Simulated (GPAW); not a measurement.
## How GaP absorbs and reflects light

Wanted: where GaP starts to absorb, how strongly, and its refractive index.

Main program and level: GPAW 26.7.0; DFT, PBE, plane-wave PAW (GPAW data sets), scalar-relativistic, RPA, optical limit.

### Step 1. The structure

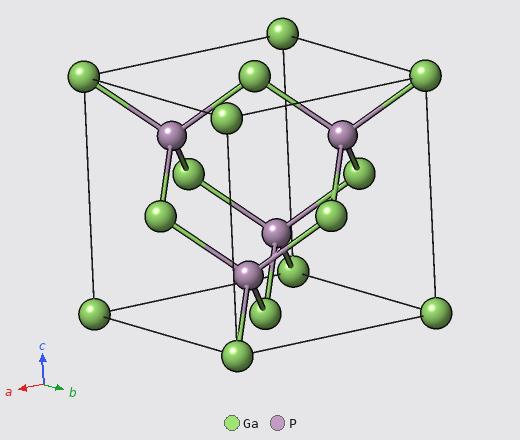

Start, viewed from a free direction; gallium green, phosphorus pink. This picture shows the conventional cell, with its axes. Bonds to atoms that aren't drawn are left out. Some periodic images of atoms are drawn too.

Coordinates:

```cif
data_structure
_symmetry_space_group_name_H-M 'F-43m'
_symmetry_Int_Tables_number 216
_cell_length_a 5.3392
_cell_length_b 5.3392
_cell_length_c 5.3392
_cell_angle_alpha 90.000
_cell_angle_beta 90.000
_cell_angle_gamma 90.000
_cell_volume 152.21
loop_
_atom_site_label
_atom_site_type_symbol
_atom_site_symmetry_multiplicity
_atom_site_Wyckoff_symbol
_atom_site_fract_x
_atom_site_fract_y
_atom_site_fract_z
_atom_site_occupancy
Ga1 Ga 4 a 0.00000 0.00000 0.00000 1
P1 P 4 c 0.25000 0.25000 0.25000 1
```

### Step 2. Ground state

First the ground state: is it a metal or has it a gap?

This step: DFT, PBE, plane-wave PAW (GPAW data sets), scalar-relativistic, ground state (GPAW 26.7.0).

gs.py reads:

```python
from ase import Atoms
from ase.dft.bandgap import bandgap
from gpaw import GPAW, PW, FermiDirac

atoms = Atoms(['Ga', 'P'],
              cell=[[0.000000000000, 2.669617042800, 2.669617042800],
                    [2.669617042800, 0.000000000000, 2.669617042800],
                    [2.669617042800, 2.669617042800, 0.000000000000]],
              scaled_positions=[[0.000000000000, 0.000000000000, 0.000000000000],
                                [0.750000000000, 0.750000000000, 0.750000000000]],
              pbc=[True, True, True])
atoms.calc = GPAW(mode=PW(500), xc='PBE', kpts={'size': (7, 7, 7), 'gamma': True},
                  occupations=FermiDirac(0.05), maxiter=150, txt='gs.txt')
print('energy (eV)', atoms.get_potential_energy())
print('Fermi level (eV)', atoms.calc.get_fermi_level())
print('valence electrons', atoms.calc.get_number_of_electrons())
print('gap (eV)', bandgap(atoms.calc, output=None)[0])
print('direct gap (eV)', bandgap(atoms.calc, direct=True, output=None)[0])
atoms.calc.write('gs.gpw')
```

On the command line:

```console
> OMP_NUM_THREADS=1 python gs.py
```

Numbers of over 12 decimals in the logs are rounded to 6 here.

What it wrote:

```text
__  _  _
 | _ |_)|_||  |
 |__||  | ||/\| - 26.7.0

Versions:
  Python: 3.12.14
  ASE:    3.29.0
  Numpy:  2.5.5
  Scipy:  1.18.1
  Libxc:  7.0.0

Input parameters:
  mode=PW(ecut=500.0),
  kpts=MonkhorstPack(size=(7, 7, 7), gamma=True),
  maxiter=150,
  occupations=Occupations(name='fermi-dirac', width=0.05, fixmagmom=False),
  xc=XC(name='PBE')

Diagonalizing LCAO Hamiltonian
Converting LCAO to pw mode

                    P

       Ga

Atoms  # Å, Bohr magnetons
|   | symbol |        x |        y |        z |    initial magnetic moments |
| 0 |     Ga | 0.000000 | 0.000000 | 0.000000 | ( 0.0000,  0.0000,  0.0000) |
| 1 |      P | 4.004426 | 4.004426 | 4.004426 | ( 0.0000,  0.0000,  0.0000) |

Unit cell  # Å
| periodic |        x |        y |        z |  lengths |    angles |
|      yes | 0.000000 | 2.669617 | 2.669617 | 3.775409 | 60.000000 |
|      yes | 2.669617 | 0.000000 | 2.669617 | 3.775409 | 60.000000 |
|      yes | 2.669617 | 2.669617 | 0.000000 | 3.775409 | 60.000000 |

Number of symmetries: 24
Symmetry operations  # r_c * U_cc + t_c -> r_c
|    | kind |            matrix            |
|  0 |  E   |  1, 0, 0,  0, 1, 0,  0, 0, 1 |
|  1 |  σ   |  1, 0, 0,  0, 0, 1,  0, 1, 0 |
|  2 |  σ   |  1, 0,-1,  0, 1,-1,  0, 0,-1 |
|  3 |  C3  |  1, 0,-1,  0, 0,-1,  0, 1,-1 |
|  4 |  C3  |  1,-1, 0,  0,-1, 1,  0,-1, 0 |
|  5 |  σ   |  1,-1, 0,  0,-1, 0,  0,-1, 1 |
|  6 |  σ   |  0, 1, 0,  1, 0, 0,  0, 0, 1 |
|  7 |  C3  |  0, 1, 0,  0, 0, 1,  1, 0, 0 |
|  8 |  C2  |  0, 1,-1,  1, 0,-1,  0, 0,-1 |
|  9 |  S4  |  0, 1,-1,  0, 0,-1,  1, 0,-1 |
| 10 |  C3  |  0, 0, 1,  1, 0, 0,  0, 1, 0 |
| 11 |  σ   |  0, 0, 1,  0, 1, 0,  1, 0, 0 |
| 12 |  S4  |  0, 0,-1,  1, 0,-1,  0, 1,-1 |
| 13 |  C3  |  0, 0,-1,  0, 1,-1,  1, 0,-1 |
| 14 |  S4  |  0,-1, 1,  1,-1, 0,  0,-1, 0 |
| 15 |  C2  |  0,-1, 1,  0,-1, 0,  1,-1, 0 |
| 16 |  C3  |  0,-1, 0,  1,-1, 0,  0,-1, 1 |
| 17 |  S4  |  0,-1, 0,  0,-1, 1,  1,-1, 0 |
| 18 |  S4  | -1, 1, 0, -1, 0, 1, -1, 0, 0 |
| 19 |  C3  | -1, 1, 0, -1, 0, 0, -1, 0, 1 |
| 20 |  C3  | -1, 0, 1, -1, 1, 0, -1, 0, 0 |
| 21 |  S4  | -1, 0, 1, -1, 0, 0, -1, 1, 0 |
| 22 |  σ   | -1, 0, 0, -1, 1, 0, -1, 0, 1 |
| 23 |  C2  | -1, 0, 0, -1, 0, 1, -1, 1, 0 |

BZ-sampling:
  Number of BZ points: 343
  Number of IBZ points: 20

  Monkhorst-Pack size: [7, 7, 7]
  Monkhorst-Pack shift: [0, 0, 0]

K-points  # in reciprocal-cell coordinates
|     |                                coordinates |     weight |
|   0 | (  0.00000000,   0.00000000,   0.00000000) | 0.00291545 |
|   1 | (  0.14285714,   0.14285714,   0.00000000) | 0.01749271 |
|   2 | (  0.14285714,   0.14285714,   0.14285714) | 0.02332362 |
|   3 | (  0.28571429,   0.14285714,   0.14285714) | 0.03498542 |
|   4 | (  0.28571429,   0.28571429,   0.00000000) | 0.01749271 |
|   5 | (  0.28571429,   0.28571429,   0.14285714) | 0.06997085 |
|   6 | (  0.28571429,   0.28571429,   0.28571429) | 0.02332362 |
|   7 | (  0.42857143,  -0.28571429,  -0.28571429) | 0.03498542 |
|   8 | (  0.42857143,   0.28571429,  -0.42857143) | 0.13994169 |
|   9 | (  0.42857143,   0.28571429,  -0.28571429) | 0.06997085 |
| ... |                                            |            |
|  19 | (  0.42857143,   0.42857143,   0.42857143) | 0.02332362 |

Plane wave coefficients: 979
Cutoff: 500.0 eV

Spin-components: 1 (collinear spins)
Bands:           8
Projectors:      10
Spin-degeneracy: 2
Datatype:        complex128

Parallelization:
  kpt:    1
  domain: 1
  band:   1

Density:
  Valence electrons: 8.0
  Components: 1
  Grid points: [20 20 20]
  Charge: 0.0  # |e|

Potential:
  Grid points: [20 20 20]

species:
  Ga:
    name:    Gallium
    id:
    Z:       31.0
    valence: 3
    core:    28
    charge:  0.0  # [|e|]
    compensation charges:
      type: gauss
      rc: 0.37  # [Å]
      lmax: 2
    cutoffs:
      filter: 2.06  # [Å]
      core: 4.17  # [Å]
    projectors
    | kind |    occ | energy [eV] | rcut [Å] |
    |   4s |  2.000 |      -8.945 |    1.164 |
    |   4p |  1.000 |      -2.580 |    1.164 |
    |    s |        |      18.266 |    1.164 |
    |    p |        |      24.631 |    1.164 |
    |    d |        |       0.000 |    1.164 |

    Using partial waves for Ga as LCAO basis

  P:
    name:    Phosphorus
    id:
    Z:       15.0
    valence: 5
    core:    10
    charge:  0.0  # [|e|]
    compensation charges:
      type: gauss
      rc: 0.30  # [Å]
      lmax: 2
    cutoffs:
      filter: 1.69  # [Å]
      core: 1.81  # [Å]
    projectors
    | kind |    occ | energy [eV] | rcut [Å] |
    |   3s |  2.000 |     -13.968 |    0.953 |
    |   3p |  3.000 |      -5.506 |    0.953 |
    |    s |        |      13.244 |    0.953 |
    |    p |        |      21.705 |    0.953 |
    |    d |        |       0.000 |    0.953 |

    Using partial waves for P as LCAO basis

Reference energy: -62187.585188  # eV

eigensolver:
  PPCG
  Converge bands: occupied
  niter=2

density mixing:
  MSR1-Mixer
  Pratt-step length: 0.05
  Maximum mixing coefficient: 0.75
  Old densities: 10
  SVD Regularization: 0.005
  Good broyden scale: 1.0
  Trust region scale: 1.0
  Backstep threshold: 4.0
  History deletion threshold: 6.0
  Fourier metric: weight=20.0, sigma=0.015

occupation numbers:
  Fermi-Dirac:
    width: 0.0500  # eV

poisson solver:
  ecut: 4000.0  # eV

xc functional:
  name: PBE with 2 nearest neighbor stencil

convergence criteria:
- Maximum [total energy] change in last 3 cyles: 0.0005 eV / valence electron
- Maximum integral of absolute [dens]ity change: 0.0001 electrons / valence electron
- Maximum integral of absolute [eigenst]ate change: 4e-08 eV^2 / valence electron
maximum number of iterations: 150

SCF iterations
|iter     |      energy | eigst |  dens |
|iter:   1||   -9.105720 | -0.24 |       |
|iter:   2||   -9.071330 | -2.22 | -0.83 |
|iter:   3||   -8.911356 | -1.69 | -0.87 |
|iter:   4||   -8.912663 | -3.10 | -1.50 |
|iter:   5||   -8.913103c| -4.18 | -2.03 |
|iter:   6||   -8.913149c| -5.47 | -2.74 |
|iter:   7||   -8.913149c| -6.94 | -3.74 |
|iter:   8||   -8.913149c| -8.12c| -4.30c|

Converged in 8 steps
SCF loop duration: 1.725 s (0.216 s/step)
Energy contributions relative to reference atoms: (reference = -62187.585188)

Energy contributions:
  Kinetic:          33.295672
  Coulomb:         -28.816427
  Zero:              0.016024
  External:          0.000000
  Xc:              -13.408418
  Entropy:          -0.000000
  Spinorbit:         0.000000
  ----------------------------
  Free energy:      -8.913149
  Extrapolated:     -8.913149

dipole moment: (-10.462929, -10.462929, -10.462929)  # |e|*Ang

Fermi level: 6.362
Eigenvalues  # (at kpt = [0.000, 0.000, 0.000])
| band index |      eig [eV] | occ [0-2] |
|          0 |        -7.315 |     2.000 |
|          1 |         5.631 |     2.000 |
|          2 |         5.631 |     2.000 |
|          3 |         5.631 |     2.000 |
|          4 |         8.053 |     0.000 |
|          5 |         9.545 |     0.000 |
|          6 |         9.545 |     0.000 |
|          7 |         9.545 |     0.000 |

Gap: 1.498 eV
Transition (v -> c):
  (s=0, k=0, n=3, [0.00, 0.00, 0.00]) -> (s=0, k=16, n=4, [0.43, 0.43, 0.00])
Direct/indirect transitions are different
Direct gap: 2.422 eV
Transition at: (s=0, k=0, n=3, [0.00, 0.00, 0.00])

--- standard output ---
energy (eV) -8.913149
Fermi level (eV) 6.361719
valence electrons 8.0
gap (eV) 1.497680
direct gap (eV) 2.422238
```

The job ended after 2.7 s (1 thread of Arm Neoverse V2, shared host; peak memory 0.13 GiB).

This step gave:

| Property | Result |
| --- | --- |
| energy | -8.913 eV |
| Fermi energy | 6.362 eV |
| gap on the k-mesh | 1.498 eV |
| direct gap on the mesh | 2.422 eV |
| electrons | 8 |

There is a gap, 1.50 eV on this mesh (points off the mesh can give less), so no carriers' term is needed.

### Step 3. Bands for the response

The response needs many more empty bands than the density does.

This step: DFT, PBE, plane-wave PAW (GPAW data sets), scalar-relativistic, bands at fixed density (GPAW 26.7.0).

nscf.py reads:

```python
from ase.dft.bandgap import bandgap
from gpaw import GPAW, FermiDirac

calc = GPAW('gs.gpw').fixed_density(kpts={'size': (11, 11, 11), 'gamma': True}, nbands=30, convergence={'bands': 24},
                                    occupations=FermiDirac(0.001), txt='nscf.txt')
print('gap (eV)', bandgap(calc, output=None)[0])
print('direct gap (eV)', bandgap(calc, direct=True, output=None)[0])
print('top band over the Fermi level (eV)', min(calc.get_eigenvalues(kpt=k)[23] for k in range(len(calc.get_ibz_k_points()))) - calc.get_fermi_level())
calc.write('full.gpw', mode='all')
```

On the command line:

```console
> OMP_NUM_THREADS=1 python nscf.py
```

What it wrote:

```text
Diagonalizing LCAO Hamiltonian
Converting LCAO to pw mode
convergence criteria:
- Maximum integral of absolute [eigenst]ate change: 4e-08 eV^2 / valence electron
maximum number of iterations: 150

SCF iterations
|iter     |      energy | eigst |  dens |
|iter:   1||             | +3.34 |       |
|iter:   2||             | +1.50 |       |
|iter:   3||             | -0.83 |       |
|iter:   4||             | -2.28 |       |
|iter:   5||             | -3.84 |       |
|iter:   6||             | -5.03 |       |
|iter:   7||             | -6.53 |       |
|iter:   8||             | -7.46c|       |
SCF steps: 8
  __  _  _
 | _ |_)|_||  |
 |__||  | ||/\| - 26.7.0

Versions:
  Python: 3.12.14
  ASE:    3.29.0
  Numpy:  2.5.5
  Scipy:  1.18.1
  Libxc:  7.0.0

Input parameters:
  mode=PW(ecut=500.0),
  convergence={'bands': 24},
  gpts=array([20, 20, 20]),
  kpts=MonkhorstPack(size=(11, 11, 11), gamma=True),
  maxiter=150,
  nbands=30,
  occupations=Occupations(name='fermi-dirac', width=0.001, fixmagmom=False),
  parallel={},
  xc=XC(name='PBE')

--- standard output ---
gap (eV) 1.503040
direct gap (eV) 2.422238
top band over the Fermi level (eV) 25.614218
```

Elapsed: 16 s, on 1 thread; peak memory 0.17 GiB.

This step gave:

| Property | Result |
| --- | --- |
| gap on the k-mesh | 1.503 eV |

[end of part 1 of 2]

[Machine, clock and banner lines and Python warnings are left out of the logs.]

[Logs are printed without paths, hosts, clocks, repeated set-up lines and the standing remarks that a program may print on its own settings, such as how far it seeks lower states.]

[Hosts, paths, dates, database ids (printed as entryN), source tags and the programs' standing remarks are cut or masked in the printed files.]
